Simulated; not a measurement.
# Run report: ScHg, elastic-constant calculation

- system: ScHg (Pm-3m, 2 atoms in the cell)
- method: DFT, PBEsol, PAW with the program's default frozen-core files, scalar-relativistic; elastic constants from stresses of strained cells, no spin polarisation

The structure derives from an entry of the Crystallography Open Database. It belongs to a series of runs on one base structure; here: at 10 GPa, PAW files.

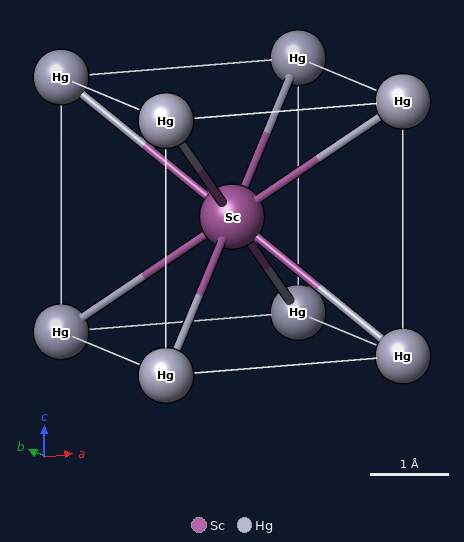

Figure 1. The structure (ball-and-stick view of the cell of the calculation, seen slightly off an axis). Near neighbours in the crystal (not all of them lie inside the picture): Sc has 8 Hg at 2.91 Å; Hg has 8 Sc at 2.91 Å.

Input
```yaml
crystal:
  lattice:
    - [3.36228978961, 0.0, 0.0]
    - [0.0, 3.36228978961, 0.0]
    - [0.0, 0.0, 3.36228978961]
  atoms:
    - { symbol: Sc, position: [0.5, 0.5, 0.5] }
    - { symbol: Hg, position: [0.0, 0.0, 0.0] }
kpoints:
  mp_grid: { grid: [12, 12, 12] }
scf:
  occupations: { method: fermi_dirac, width: 0.1 }
hamiltonian:
  xc: pbesol
  pseudopotentials: { kind: paw }
elastic:
  mode: relaxed_ion
  stencil: two_point
  amplitude: 0.008
```

Run as:
```bash
dft run input.yaml --threads 1 --pin off --max-ram 2560MiB --backend cpu --events-out ev --progress --plain --runs-dir out
```

Log
```
Engine: dft, aarch64-unknown-linux-gnu
Pseudopotentials: kind: paw
Pseudopotential: Sc, paw, valence charge 11, recommended cutoff 420 eV (normal), Sc.paw
Pseudopotential: Hg, paw, valence charge 20, recommended cutoff 420 eV (normal), Hg.paw
Functional definition: PBEsol
  exchange = pbesol_x
  correlation = pbesol_c
Crystal: 2 atoms, lattice volume = 38.011 Å³
Basis set: ecut = 420 eV, 739 PW (Γ), exchange–correlation on 48×48×48 points (8 copies of the dense FFT grid, shifted against one another)
Bands: 20, of which v1, the nominal top of the filled ones, is band 16 counted from 1 (15 counted from 0)
Symmetry: 48 space group operations
Space group: Pm-3m (ITA 221), of the structure as read, at distance tolerance 3.4e-5 Å
k-points: 84 of 1728
Non-local potential: Sc, projectors of the file, l = 0: 3, l = 1: 2, l = 2: 3, l = 3: 1
Non-local potential: Hg, projectors of the file, l = 0: 3, l = 1: 2, l = 2: 2, l = 3: 1
PAW form: soft (Blöchl's): semilocal exchange-correlation on the pseudo side does not see the compensation charge
PAW frozen core: Sc, regenerated for the run's functional, and the local potential with it (the file was generated under x = pbe(κ = 0.804, μ = 0.2195149727645171), c = pbe(β = 0.06672455060314922))
PAW frozen core: Hg, regenerated for the run's functional, and the local potential with it (the file was generated under x = pbe(κ = 0.804, μ = 0.2195149727645171), c = pbe(β = 0.06672455060314922))
PAW one-centre angular grid: Sc, 590 points (default); XC on 64 Gauss nodes
PAW one-centre angular grid: Hg, 590 points (default); XC on 64 Gauss nodes
Initial density: superposition of atomic densities (neutral atoms: chi_scale 0, normalization atom), corrected by the library's trained network
Initial wavefunctions: pseudopotential atomic-orbital guess
Functional: x = pbesol(κ = 0.804, μ = 0.12345679012345678), c = pbesol(β = 0.046)
SCF iter   1: F=—  HF=-15780.399825 eV  |F-HF|=—  |Δ(HF+E_count)|=         —  Δρ=5.01e-3  dr2=8.07e-3  ethr=1.77e-3  ⟨swp⟩=4.1  Hψ=6347  notcnv=0
preconditioner: auto → none  [metal: Δε(μ)=0.020 eV  Ē_g=8.331 eV  σ=0.100 eV  W_gap=0.05  n_scr=6 (ndim 8)  ℏωp=23.3 eV  f_vac=0.000  D(μ)=2.04/eV (n_scr^D=18)  sad-step TF]
SCF iter   2: F=—  HF=-15780.398746 eV  |F-HF|=—  |Δ(HF+E_count)|=   1.08e-3  Δρ=2.74e-3  dr2=2.48e-3  ethr=2.60e-5  ⟨swp⟩=1.9  Hψ=2627  notcnv=0
SCF iter   3: F=—  HF=-15780.398083 eV  |F-HF|=—  |Δ(HF+E_count)|=   6.63e-4  Δρ=2.58e-4  dr2=2.37e-5  ethr=8.00e-6  ⟨swp⟩=2.1  Hψ=2496  notcnv=0
SCF iter   4: F=—  HF=-15780.398051 eV  |F-HF|=—  |Δ(HF+E_count)|=   3.23e-5  Δρ=9.90e-5  dr2=4.18e-6  ethr=7.66e-8  ⟨swp⟩=2.0  Hψ=2303  notcnv=0
SCF iter   5: F=—  HF=-15780.398061 eV  |F-HF|=—  |Δ(HF+E_count)|=   9.75e-6  Δρ=1.22e-5  dr2=3.46e-8  ethr=1.35e-8  ⟨swp⟩=2.0  Hψ=2268  notcnv=0
SCF iter   6: F=—  HF=-15780.398054 eV  |F-HF|=—  |Δ(HF+E_count)|=   6.27e-6  Δρ=1.64e-6  dr2=8.30e-10  ethr=1.12e-10  ⟨swp⟩=2.1  Hψ=2801  notcnv=0
SCF iter   7: F=—  HF=-15780.398054 eV  |F-HF|=—  |Δ(HF+E_count)|=  1.86e-10  Δρ=1.30e-7  dr2=3.94e-12  ethr=2.68e-12  ⟨swp⟩=2.0  Hψ=2345  notcnv=0
SCF iter   8: F=-15780.398054 eV  HF=-15780.398054 eV  |F-HF|=0.00e0  |Δ(HF+E_count)|=  3.64e-12  Δρ=1.42e-8  dr2=5.70e-14  ethr=1.00e-12  ⟨swp⟩=3.1  Hψ=7233  notcnv=0
SCF 1 converged in 8 iterations: F = -15780.398054 eV  dr2 = 5.70e-14
  greatest PAW one-centre occupation: 1.000 electrons in one spin orbital (limit 2), on the Hg atom at site 1 (counted from 0), in its partial waves of l = 0
Crystal: 2 atoms, lattice volume = 37.707 Å³
Symmetry: 16 space group operations
k-points: 196 of 1728
Initial density: handed on by an earlier stage of this run
Initial wavefunctions: those handed on with the density
iter 1 solved again at ethr=4.41e-6 eV; its pass at ethr=3.10e-3 eV (dr2=1.37e-3 eV) is discarded
SCF iter   1: F=—  HF=-15780.378290 eV  |F-HF|=—  |Δ(HF+E_count)|=         —  Δρ=1.34e-3  dr2=1.33e-3  ethr=4.41e-6  ⟨swp⟩=1.8  Hψ=20769  notcnv=0
preconditioner: auto → none  [metal: Δε(μ)=0.022 eV  Ē_g=8.363 eV  σ=0.100 eV  W_gap=0.06  n_scr=6 (ndim 8)  ℏωp=23.4 eV  f_vac=0.000  D(μ)=2.10/eV (n_scr^D=18)]
SCF iter   2: F=—  HF=-15780.377918 eV  |F-HF|=—  |Δ(HF+E_count)|=   3.72e-4  Δρ=3.43e-4  dr2=3.27e-5  ethr=4.27e-6  ⟨swp⟩=2.0  Hψ=5402  notcnv=0
SCF iter   3: F=—  HF=-15780.377877 eV  |F-HF|=—  |Δ(HF+E_count)|=   4.18e-5  Δρ=1.01e-4  dr2=3.01e-6  ethr=1.05e-7  ⟨swp⟩=2.1  Hψ=6838  notcnv=0
SCF iter   4: F=—  HF=-15780.377882 eV  |F-HF|=—  |Δ(HF+E_count)|=   5.36e-6  Δρ=2.84e-5  dr2=1.34e-7  ethr=9.71e-9  ⟨swp⟩=2.0  Hψ=5309  notcnv=0
SCF iter   5: F=—  HF=-15780.377882 eV  |F-HF|=—  |Δ(HF+E_count)|=   3.37e-8  Δρ=4.57e-6  dr2=5.42e-9  ethr=4.31e-10  ⟨swp⟩=2.3  Hψ=6848  notcnv=0
SCF iter   6: F=—  HF=-15780.377882 eV  |F-HF|=—  |Δ(HF+E_count)|=   1.23e-9  Δρ=4.99e-7  dr2=5.89e-11  ethr=1.75e-11  ⟨swp⟩=2.1  Hψ=4656  notcnv=0
SCF iter   7: F=—  HF=-15780.377882 eV  |F-HF|=—  |Δ(HF+E_count)|=  5.46e-12  Δρ=6.57e-8  dr2=8.17e-13  ethr=1.90e-13 (applied; sched 1.00e-12)  ⟨swp⟩=2.3  Hψ=5985  notcnv=0
SCF iter   8: F=-15780.377882 eV  HF=-15780.377882 eV  |F-HF|=3.64e-12  |Δ(HF+E_count)|=  3.64e-12  Δρ=5.13e-9  dr2=5.45e-15  ethr=1.00e-12  ⟨swp⟩=4.0  Hψ=12392  notcnv=0
SCF 2 converged in 8 iterations: F = -15780.377882 eV  dr2 = 5.45e-15
Crystal: 2 atoms, lattice volume = 38.315 Å³
iter 1 solved again at ethr=4.86e-9 eV; its pass at ethr=3.10e-3 eV (dr2=1.51e-6 eV) is discarded
SCF iter   1: F=—  HF=-15780.415880 eV  |F-HF|=—  |Δ(HF+E_count)|=         —  Δρ=3.03e-4  dr2=1.56e-6  ethr=4.86e-9  ⟨swp⟩=2.2  Hψ=18715  notcnv=0
preconditioner: auto → Kerker (q_TF=auto, 2.634 Å⁻¹)  [metal: Δε(μ)=0.003 eV  Ē_g=8.311 eV  σ=0.100 eV  W_gap=0.01  n_scr=14 (ndim 8)  ℏωp=23.2 eV  f_vac=0.000  D(μ)=2.08/eV (n_scr^D=18)]
SCF iter   2: F=—  HF=-15780.415863 eV  |F-HF|=—  |Δ(HF+E_count)|=   1.65e-5  Δρ=1.54e-4  dr2=4.45e-7  ethr=4.86e-9  ⟨swp⟩=1.4  Hψ=4025  notcnv=0
SCF iter   3: F=—  HF=-15780.415868 eV  |F-HF|=—  |Δ(HF+E_count)|=   4.27e-6  Δρ=5.99e-6  dr2=2.19e-8  ethr=1.43e-9  ⟨swp⟩=1.6  Hψ=4136  notcnv=0
SCF iter   4: F=—  HF=-15780.415868 eV  |F-HF|=—  |Δ(HF+E_count)|=   7.63e-9  Δρ=4.36e-6  dr2=3.54e-9  ethr=7.06e-11  ⟨swp⟩=1.9  Hψ=4417  notcnv=0
SCF iter   5: F=—  HF=-15780.415868 eV  |F-HF|=—  |Δ(HF+E_count)|=   1.49e-9  Δρ=4.16e-7  dr2=4.55e-11  ethr=1.14e-11  ⟨swp⟩=2.4  Hψ=5735  notcnv=0
SCF iter   6: F=—  HF=-15780.415868 eV  |F-HF|=—  |Δ(HF+E_count)|=  5.46e-12  Δρ=1.03e-7  dr2=3.35e-12  ethr=1.47e-13 (applied; sched 1.00e-12)  ⟨swp⟩=2.1  Hψ=6587  notcnv=0
SCF iter   7: F=—  HF=-15780.415868 eV  |F-HF|=—  |Δ(HF+E_count)|=  3.64e-12  Δρ=2.87e-8  dr2=3.25e-13  ethr=1.08e-14 (applied; sched 1.00e-12)  ⟨swp⟩=2.5  Hψ=7050  notcnv=0
SCF iter   8: F=-15780.415868 eV  HF=-15780.415868 eV  |F-HF|=1.82e-12  |Δ(HF+E_count)|=  1.82e-12  Δρ=7.77e-9  dr2=2.54e-14  ethr=1.00e-12  ⟨swp⟩=4.0  Hψ=11794  notcnv=0
SCF 3 converged in 8 iterations: F = -15780.415868 eV  dr2 = 2.54e-14
Crystal: 2 atoms, lattice volume = 38.010 Å³
Symmetry: 8 space group operations
k-points: 301 of 1728
iter 1 solved again at ethr=1.19e-7 eV; its pass at ethr=3.10e-3 eV (dr2=3.68e-5 eV) is discarded
SCF iter   1: F=—  HF=-15780.397491 eV  |F-HF|=—  |Δ(HF+E_count)|=         —  Δρ=3.56e-4  dr2=2.03e-5  ethr=1.19e-7  ⟨swp⟩=2.8  Hψ=33104  notcnv=0
preconditioner: auto → none  [metal: Δε(μ)=0.008 eV  Ē_g=8.345 eV  σ=0.100 eV  W_gap=0.02  n_scr=8 (ndim 8)  ℏωp=23.3 eV  f_vac=0.000  D(μ)=2.08/eV (n_scr^D=18)]
SCF iter   2: F=—  HF=-15780.397464 eV  |F-HF|=—  |Δ(HF+E_count)|=   2.71e-5  Δρ=1.75e-4  dr2=4.46e-6  ethr=6.55e-8  ⟨swp⟩=1.0  Hψ=6020  notcnv=0
SCF iter   3: F=—  HF=-15780.397461 eV  |F-HF|=—  |Δ(HF+E_count)|=   3.04e-6  Δρ=1.00e-5  dr2=1.66e-8  ethr=1.44e-8  ⟨swp⟩=1.0  Hψ=6020  notcnv=0
SCF iter   4: F=—  HF=-15780.397462 eV  |F-HF|=—  |Δ(HF+E_count)|=   1.25e-6  Δρ=2.41e-6  dr2=2.26e-9  ethr=5.36e-11  ⟨swp⟩=2.1  Hψ=10117  notcnv=0
SCF iter   5: F=—  HF=-15780.397462 eV  |F-HF|=—  |Δ(HF+E_count)|=  6.51e-10  Δρ=4.95e-7  dr2=3.65e-11  ethr=7.28e-12  ⟨swp⟩=2.0  Hψ=8814  notcnv=0
SCF iter   6: F=—  HF=-15780.397462 eV  |F-HF|=—  |Δ(HF+E_count)|=  9.09e-12  Δρ=8.91e-8  dr2=1.60e-12  ethr=1.18e-13 (applied; sched 1.00e-12)  ⟨swp⟩=2.3  Hψ=10159  notcnv=0
SCF iter   7: F=-15780.397462 eV  HF=-15780.397462 eV  |F-HF|=3.64e-12  |Δ(HF+E_count)|=  5.46e-12  Δρ=1.98e-8  dr2=5.09e-14  ethr=1.00e-12  ⟨swp⟩=4.0  Hψ=19178  notcnv=0
SCF 4 converged in 7 iterations: F = -15780.397462 eV  dr2 = 5.09e-14
iter 1 solved again at ethr=1.51e-9 eV; its pass at ethr=3.10e-3 eV (dr2=4.68e-7 eV) is discarded
SCF iter   1: F=—  HF=-15780.397491 eV  |F-HF|=—  |Δ(HF+E_count)|=         —  Δρ=1.73e-4  dr2=4.73e-7  ethr=1.51e-9  ⟨swp⟩=2.1  Hψ=28740  notcnv=0
SCF iter   2: F=—  HF=-15780.397462 eV  |F-HF|=—  |Δ(HF+E_count)|=   2.98e-5  Δρ=8.61e-5  dr2=7.50e-8  ethr=1.51e-9  ⟨swp⟩=1.6  Hψ=6340  notcnv=0
SCF iter   3: F=—  HF=-15780.397462 eV  |F-HF|=—  |Δ(HF+E_count)|=   9.39e-7  Δρ=1.45e-5  dr2=5.25e-9  ethr=2.42e-10  ⟨swp⟩=1.5  Hψ=6519  notcnv=0
SCF iter   4: F=—  HF=-15780.397462 eV  |F-HF|=—  |Δ(HF+E_count)|=   2.50e-8  Δρ=1.77e-6  dr2=1.69e-10  ethr=1.69e-11  ⟨swp⟩=2.0  Hψ=8909  notcnv=0
SCF iter   5: F=—  HF=-15780.397462 eV  |F-HF|=—  |Δ(HF+E_count)|=  3.22e-10  Δρ=2.06e-7  dr2=2.74e-12  ethr=5.44e-13 (applied; sched 1.00e-12)  ⟨swp⟩=2.0  Hψ=9408  notcnv=0
SCF iter   6: F=-15780.397462 eV  HF=-15780.397462 eV  |F-HF|=3.64e-12  |Δ(HF+E_count)|=  9.09e-12  Δρ=2.24e-8  dr2=7.14e-14  ethr=1.00e-12  ⟨swp⟩=3.0  Hψ=22541  notcnv=0
SCF 5 converged in 6 iterations: F = -15780.397462 eV  dr2 = 7.14e-14
SCF converged after 8 iterations
Free energy (F): -15780.398054 eV
Harris-Foulkes:  -15780.398054 eV  (|F-HF|=0.00e0)
Internal energy: -15780.331071 eV  (E = F + TS)
E sigma→0 (E₀):  -15780.364563 eV
Entropy (-TS):   -0.066984 eV (-33.492 meV/atom)
Fermi energy:    16.370847 eV
--- Per-component energies (eV) ---
  E_band       = -471.196778
  E_kinetic    = 869.765919
  E_local      = -3112.866527  (includes V_loc(G=0)·N_el)
  E_nonlocal   = 156.217973
  E_hartree    = 1283.807769
  E_xc         = -326.154274
  E_vxc        = -395.430959  (∫ρ·V_xc dr)
  E_paw        = -10730.578133  (= ΣΔE_a)
  E_vpaw       = -556.499601  (= ΣTr[D̂ρ^β])
  E_aug_tail   = 0.000864  (compensation charges beyond the density's cutoff)
  E_ewald      = -3920.982338
  E_core_change = 0.457676  (= ΣΔE_core)
  E_smearing   = -0.066984  (= −TS)
  E_closure    = 0.000000  (closes the sum)
  Σ components = -15780.398054   (vs F -15780.398054, Δ=0.00e0)
--- Forces (eV/Å), atoms counted from 1 ---
  atom   1  Sc     0.00000000     0.00000000    -0.00000000
  atom   2  Hg    -0.00000000     0.00000000    -0.00000000
  max |Σ_I F_I| component: 1.42e-29 eV/Å
--- Stress (GPa, compression-positive) ---
        9.998698       0.000000       0.000000
        0.000000       9.998698       0.000000
        0.000000       0.000000       9.998698
  P = ⅓ Tr σ = 9.9987 GPa (99.987 kbar)
--- Band table (eV; the first three rows and the last of 84) ---
  k-point 0: bands = ["-99.4448", "-47.7969", "-47.7969", "-47.7969", "-33.1744", "-11.8430", "-11.8430", "-11.8430", "7.1554", "7.8834", "7.8834", "8.9641", "8.9641", "8.9641", "16.7794", "16.7794", "19.2447", "19.2447", "19.2447", "21.6968"]
  k-point 1: bands = ["-99.4447", "-47.7976", "-47.7969", "-47.7969", "-33.1733", "-11.8562", "-11.8423", "-11.8423", "7.2664", "7.8996", "7.9385", "8.9462", "8.9462", "8.9711", "16.7445", "16.7454", "18.9741", "18.9741", "19.2236", "21.1579"]
  k-point 2: bands = ["-99.4447", "-47.7996", "-47.7967", "-47.7967", "-33.1702", "-11.8920", "-11.8402", "-11.8402", "7.5588", "7.9444", "8.1311", "8.8979", "8.8979", "8.9904", "16.5139", "16.6484", "18.4494", "18.4494", "19.1659", "20.1966"]
  k-point 83: bands = ["-99.4443", "-47.8057", "-47.8057", "-47.8057", "-33.1292", "-11.9873", "-11.9873", "-11.9873", "8.2355", "8.2355", "8.2355", "9.5977", "9.5977", "14.3034", "14.3034", "14.3034", "15.8381", "19.8568", "19.8568", "22.5058"]
--- Elastic constants: 2 strain directions × 2 members + reference (group order 48) ---
  dense FFT box of the reference and of every strained cell: 24×24×24
  strains applied: 11, 23; error gains: componentwise 1.00 (the most a stress slope's error grows in a printed constant), spectral 1.73 (1 for all six strains in a standard setting)
  C = ∂σ_k/∂η_j (tension-positive GPa; Voigt order 11 22 33 23 13 12):
       155.605    119.359    119.359     -0.000     -0.000     -0.000
       119.359    155.605    119.359     -0.000     -0.000     -0.000
       119.359    119.359    155.605     -0.000     -0.000     -0.000
         0.000     -0.000     -0.000     73.412      0.000      0.000
        -0.000     -0.000      0.000      0.000     73.412      0.000
         0.000     -0.000     -0.000      0.000      0.000     73.412
  reference stress σ⁰ (GPa):     -9.999     -9.999     -9.999     -0.000     -0.000     -0.000
  C* (energy form; C + prestress term) asymmetry max|C*_kj − C*_jk| = 2.842e-14 GPa — a small one proves nothing (zero by symmetry where the batch's group is 432, −43m or m−3m); a large one is finite-difference/SCF noise where every solve meets its electron count
  moduli (Voigt/Reuss/Hill, GPa): K = 131.44/131.44/131.44   G = 51.30/33.06/42.18   E = 114.31   ν = 0.355
  mechanically stable: yes (min eigenvalue of sym C = 36.25 GPa)
  strain η (Voigt 11):  stress-route row diagonal C_11 = 155.61 GPa, energy-path curvature d²(F+E_count+ΔE)/dδ²/Ω₀ = 155.56 GPa
         δ    σ_11 (GPa)             F (eV)   n_scf  n_hpsi   n_pw
    -8.000e-3     -11.2690      -15780.3778819       8   70773    748   relax 0 steps, max|allowed force component| 1.58e-30 eV/Å
     8.000e-3      -8.7793      -15780.4158677       8   65001    768   relax 0 steps, max|allowed force component| 1.58e-30 eV/Å
  strain η (Voigt 23):  stress-route row diagonal C_44 = 73.41 GPa, energy-path curvature d²(F+E_count+ΔE)/dδ²/Ω₀ = 78.38 GPa
         δ    σ_23 (GPa)             F (eV)   n_scf  n_hpsi   n_pw
    -8.000e-3      -0.5873      -15780.3974625       7   97286    760   relax 0 steps, max|allowed force component| 2.37e-29 eV/Å
     8.000e-3       0.5873      -15780.3974625       6   86339    760   relax 0 steps, max|allowed force component| 1.97e-31 eV/Å
```

File elastic.tsv
```
# convention: tension-positive GPa; Voigt order 11 22 33 23 13 12; engineering shear strains; stresses and constants hold the Pulay correction, whose part of sigma0, of c and of each member's stress the lines and columns named pulay_correction_..._gpa give (of
# sigma0_gpa = -9.9986977808e0 -9.9986977808e0 -9.9986977808e0 -4.6322223661e-17 -4.6322223661e-17 -9.2644447322e-17
# pulay_correction_sigma0_gpa = -3.6340863605e-2 -3.6340863605e-2 -3.6340863605e-2 -0.0000000000e0 -0.0000000000e0 -1.1309136636e-20
# c_energy_asymmetry_gpa = 2.8421709430e-14
# group_order = 48
# error_gain_componentwise = 1.0000000000e0	error_gain_spectral = 1.7320508076e0
# k_voigt_gpa = 1.3144121041e2	k_reuss_gpa = 1.3144121041e2	k_hill_gpa = 1.3144121041e2
# g_voigt_gpa = 5.1296339395e1	g_reuss_gpa = 3.3063750581e1	g_hill_gpa = 4.2180044988e1
# youngs_gpa = 1.1431236032e2	poisson = 3.5505261255e-1
# min_eigenvalue_gpa = 3.6245755621e1	stable = true
# k	c_k1_gpa	c_k2_gpa	c_k3_gpa	c_k4_gpa	c_k5_gpa	c_k6_gpa	c_energy_k1_gpa	c_energy_k2_gpa	c_energy_k3_gpa	c_energy_k4_gpa	c_energy_k5_gpa	c_energy_k6_gpa	pulay_correction_c_k1_gpa	pulay_correction_c_k2_gpa	pulay_correction_c_k3_gpa	pulay_correction_c_k4_gpa	pu
```

Key numbers

| quantity | value |
| --- | --- |
| outcome | converged |
| space group (tolerance 0.01 Å) | Pm-3m (221) |
| electrons treated | 31 |
| free energy | −15780.3981 eV |
| Fermi energy | 16.371 eV |
| pressure | 10.00 GPa |
| largest force (length of the vector) | under 0.001 eV/Å |
| hardware | 1 thread of Arm Neoverse V2, 24 GiB of memory available, shared host |
| wall time | 33 s |
| peak memory | 0.48 GiB |

Spin–orbit coupling is left out, which matters for Hg. The cell is under a pressure of 10.0 GPa at this level, so it is not at its equilibrium volume.
